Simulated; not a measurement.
# The cluster Mg₃S₄−: the relaxed shape and its frontier levels

Aim: characterise the cluster Mg₃S₄− as a doublet: its structure, frontier levels and distribution of charge and spin.

The runs use an electronic-structure code, Gaussian basis; UKS PBE0-D4/def2-TZVPD.

The runs, in order: a search for the lowest solution at PBE-D4/def2-SVP; a single point at PBE0-D4/def2-TZVPD.

7 further runs of the same task are left out: 4 that didn't finish, 3 set aside as unsound or not needed. Runs told in other sessions of the task aren't counted.

## 1. The geometry

The geometry is that of the doublet, from an earlier relaxation (B3LYP-D4/def2-SVPD). At that level it is the lowest of the isomers that a small search found.

7 atoms, charge -1, spin multiplicity 2.

Atoms are counted from 1 here; the program's logs count them from 0.

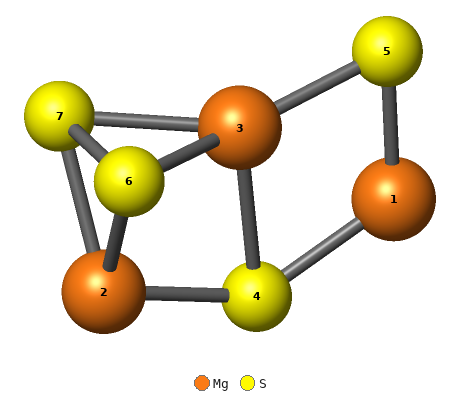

The structure; magnesium orange, sulfur yellow; atoms are numbered from 1 in the order of the file.

The ion is computed in the gas phase, without counter-ions or solvent.

Bonds by kind at the end (by distance):

| bond | count | shortest (Å) | longest (Å) |
| --- | --- | --- | --- |
| Mg–S | 9 | 2.319 | 2.695 |
| S–S | 1 | 2.232 | 2.232 |

## 2. Searching for the lowest solution, PBE-D4/def2-SVP

start.molden holds the orbitals of an earlier run on this state, given as this run's starting guess.

in.yaml reads:

```yaml
crystal:
  periodic: [false, false, false]
  atoms:
    - {symbol: Mg, position_ang: [2.559658, 0.992053, -0.136437]}
    - {symbol: Mg, position_ang: [-0.612440, -2.189761, -0.183758]}
    - {symbol: Mg, position_ang: [-0.296432, 0.742163, 0.109336]}
    - {symbol: S, position_ang: [1.580162, -1.152510, -0.282152]}
    - {symbol: S, position_ang: [1.037688, 2.708835, 0.198972]}
    - {symbol: S, position_ang: [-2.025981, -0.672919, 1.250974]}
    - {symbol: S, position_ang: [-2.242645, -0.427862, -0.956925]}
basis:
  gaussian: {orbitals: def2-SVP, initial_orbitals: start.molden}
total_charge: -1
magnetization: {spin_polarized: true, initial_magnetization: 1}
hamiltonian: {xc: pbe, dispersion: d4}
output: {orbitals: {seedname: orbitals}}
```

On the command line:

```bash
> dft run in.yaml --threads 4 --pin off --events-out ev --progress --plain --max-ram 4787MiB
```

The log of the run:

```text
Functional definition: PBE
  name "PBE"
  cite "Perdew, Burke & Ernzerhof, Phys. Rev. Lett. 77, 3865 (1996) doi:10.1103/PhysRevLett.77.3865"
  parent pbe
  parameter kappa = 0.804
  parameter beta = 0.06672455060314922
  exchange = pbe_x(kappa = kappa, mu = beta*pi^2/3)
  correlation = pbe_c(beta = beta)
1357 factors; their error is unknown
mean field evaluation 1: about -59587.5878 eV, gradient 1.6e2 eV
mean field evaluation 2: about -59609.4181 eV, gradient 2.4e1 eV
mean field evaluation 4: about -59631.8389 eV, gradient 8.2e0 eV
mean field evaluation 8: about -59636.2499 eV, gradient 5.9e-2 eV
mean field evaluation 16: about -59635.3827 eV, gradient 8.4e0 eV
mean field evaluation 32: about -59636.2500 eV, gradient 4.8e-5 eV
mean field -59636.25001380 eV, -2191.5917651049 hartree, gradient 2.5e-5 eV, S^2 0.755358; 2 other end points of the search recorded, 0 dependent functions left out
reference -59636.25007173 eV, -2191.5917672341 hartree; 51, 50 occupied and 75, 76 virtual orbitals, 1357 factors
Total energy: -59636.64452002 eV, -2191.6062629411 hartree
```

Wall time 11 s (4 threads of Arm Neoverse V2, shared host).

From the report: HOMO -0.29 eV, LUMO 0.27 eV (over both spins); ⟨S²⟩ 0.755 (pure: 0.75); the next solution that the search met lies 0.507 eV higher.

## 3. Single point, PBE0-D4/def2-TZVPD

in.yaml, as its differences from that of step 2:

```diff
@@ -11,6 +11,7 @@
 basis:
-  gaussian: {orbitals: def2-SVP, initial_orbitals: start.molden}
+  gaussian: {orbitals: def2-TZVPD, initial_orbitals: start.molden}
 total_charge: -1
 magnetization: {spin_polarized: true, initial_magnetization: 1}
-hamiltonian: {xc: pbe, dispersion: d4}
+hamiltonian: {xc: pbe0, dispersion: d4}
+scf: {omitted_lower_state_checks: [starts]}
 output: {orbitals: {seedname: orbitals}}
```

The command is unchanged.

The log of the run:

```text
Functional definition: PBE0
  name "PBE0"
  cite "Adamo & Barone, J. Chem. Phys. 110, 6158 (1999) doi:10.1063/1.478522"
  cite "Perdew, Burke & Ernzerhof, Phys. Rev. Lett. 77, 3865 (1996) doi:10.1103/PhysRevLett.77.3865"
  parent pbe
  parameter a = 0.25
  parameter kappa = 0.804
  parameter beta = 0.06672455060314922
  exchange = (1 - a)*pbe_x(kappa = kappa, mu = beta*pi^2/3) + a*exact_x
  correlation = pbe_c(beta = beta)
these checks for a lower state are left out or cut short: starts
2184 factors; their error is unknown
the host lacks memory for fits, so the integrals are decomposed
2018 factors; integrals over basis functions are off by at most 1.1e-3 eV
mean field evaluation 1: about -59657.3338 eV, gradient 1.3e2 eV
mean field evaluation 2: about -59661.3731 eV, gradient 5.4e0 eV
mean field evaluation 4: about -59661.9258 eV, gradient 7.2e-1 eV
mean field evaluation 8: about -59661.9325 eV, gradient 2.1e-4 eV
mean field -59661.93246022 eV, -2192.5355776029 hartree, gradient 1.9e-5 eV, S^2 0.757848; 0 other end points of the search recorded, 0 dependent functions left out
reference -59661.93250515 eV, -2192.5355792538 hartree; 51, 50 occupied and 238, 239 virtual orbitals, 2018 factors
Total energy: -59662.27919128 eV, -2192.5483197341 hartree
Checks for a lower state left out: starts
```

It took 20 s on 4 threads of Arm Neoverse V2, shared host; peak memory 1.5 GiB.

Report: HOMO -0.84 eV, LUMO 0.41 eV (over both spins); ⟨S²⟩ 0.758 (pure: 0.75).

Mulliken charges, from this run's orbitals:

| atom | value (e) |
| --- | --- |
| Mg1 | 0.40 |
| Mg2 | 0.65 |
| Mg3 | 1.06 |
| S4 | -0.92 |
| S5 | -0.94 |
| S6 | -0.63 |
| S7 | -0.63 |

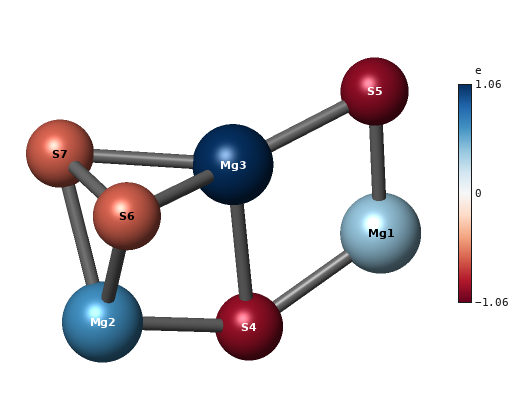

Mulliken charges, from this run's orbitals, as colours on the atoms.

Mulliken spin populations:

| atom | value (e) |
| --- | --- |
| Mg1 | 0.29 |
| Mg2 | 0.61 |
| Mg3 | 0.13 |
| S4 | 0.00 |
| S5 | 0.00 |
| S6 | -0.01 |
| S7 | -0.01 |

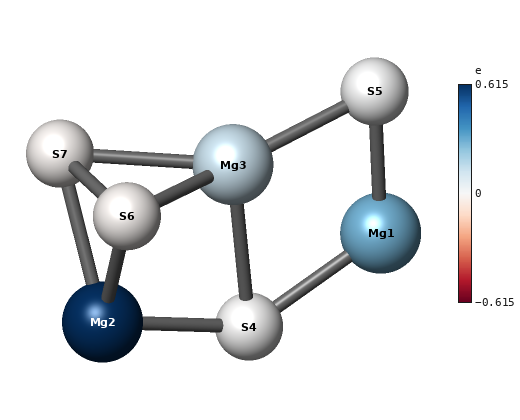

Mulliken spin populations, as colours on the atoms.

Largest Mayer bond orders: Mg1–S5 0.94; S6–S7 0.84; Mg1–S4 0.74; Mg2–S4 0.59; Mg3–S5 0.49; Mg2–S6 0.25; Mg2–S7 0.25; Mg3–S7 0.24; Mg3–S6 0.24; Mg1–Mg2 0.23.

## 4. Summary of results

```
                                          quantity                           value
                                       point group                              Cs
                                    commonest bond  Mg–S, 9 of mean length 2.471 Å
HOMO, LUMO at PBE0-D4/def2-TZVPD (over both spins)                  -0.84, 0.41 eV
                                              ⟨S²⟩                           0.758
```

In words: No usable vibrations, so a minimum isn't proven. Whether this spin is the lowest isn't tested here. The point group is read from a loosely relaxed geometry; soft torsions can leave it below the true symmetry.
